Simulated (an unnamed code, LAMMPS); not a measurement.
## Liquid Zn38Se23S15 at 2640 K (76 atoms): a reference run and its variants

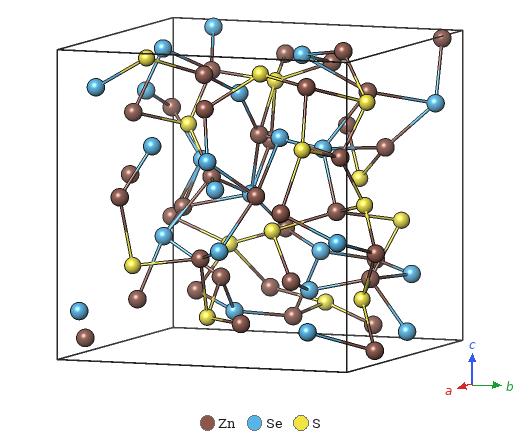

The cell (zinc brown, selenium blue, sulfur yellow). Bonds to atoms that aren't drawn are left out. Some periodic images of atoms are drawn too.

Density of this cell: 4.69 g/cm³. The cell holds 76 atoms: 38 Zn, 23 Se and 15 S. Its edges and angles: a = 11.922 Å, b = 11.922 Å, c = 11.922 Å, α = 90.0°, β = 90.0°, γ = 90.0°. 76 atoms (38 Zn, 23 Se, 15 S) placed at random at 4.69 g/cm³, melted at 2640 K for 10 ps at fixed volume with the Stillinger-Weber II-VI potential (Zhou et al., Phys. Rev. B 88, 085309 (2013)). Snapshot at the end of a hold of 5 ps at 2640 K and fixed volume.

Geometry: as built.

Reference run: Kohn-Sham DFT, PBE, PAW (set soft_2), plane waves (unnamed code), cutoff 420 eV, Γ point, fermi-dirac smearing of 0.05 eV.

- r.m.s. force component: 0.8198 eV/Å
- pressure: -1.099 GPa
- spacing of highest filled and lowest empty level: 0.0827 eV
- SCF cycles: 12
- time: 52 s on 4 threads of Arm Neoverse V1, shared host

Variants, in no order:
A. k-mesh 2×2×2
B. support functions low
C. cutoff 600 eV

Q: Order the variants from the smallest to the largest r.m.s. change of the forces.

C, B, A.

| variant | Δ force, r.m.s. (meV/Å) | share of r.m.s. force (%) |
| --- | --- | --- |
| C. cutoff 600 eV | 0.442 | 0.0539 |
| B. support functions low | 0.806 | 0.0983 |
| A. k-mesh 2×2×2 | 96.9 | 11.8 |

[Hosts, paths, dates, database ids (printed as entryN), source tags and the programs' standing remarks are cut or masked in the printed files.]
